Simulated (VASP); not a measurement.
# The band structure of HfN

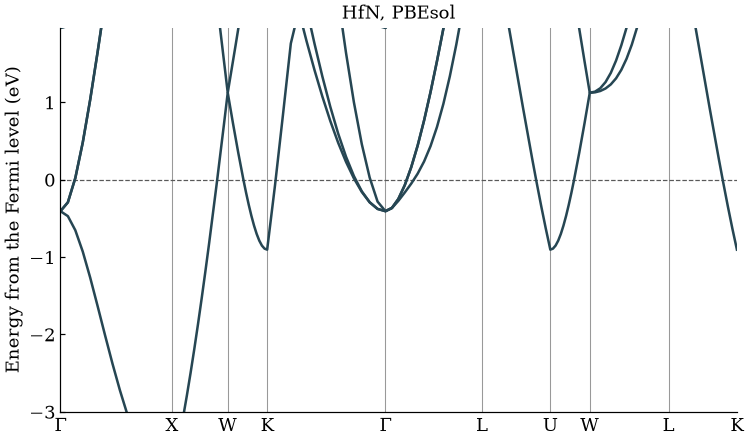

HfN (space group Fm3̄m, No. 225), with a = 4.491 Å. The bands below were calculated in VASP with the PBEsol functional (10 × 10 × 10 k-points). Zero is the Fermi level.

Three bands cross the Fermi level on these lines, so there is no gap. The lowest of them runs from −3.74 eV between X and Γ (about 13 % of the way from X) to 3.35 eV at L. Another, higher up, runs from −0.41 eV at Γ to 4.71 eV between X and W (about 33 % of the way from X). Spin–orbit coupling is left out; with Hf in the crystal it would split and shift some of these bands, gaps included.

Cost of the run (VASP, SCF and bands, PBEsol, HfN, 2 atoms, k-mesh 10×10×10, cutoff 520 eV): 20 s of wall time on 2 MPI ranks of Intel Xeon Platinum 8259CL at 2.50GHz (Skylake/Cascade Lake), shared host.
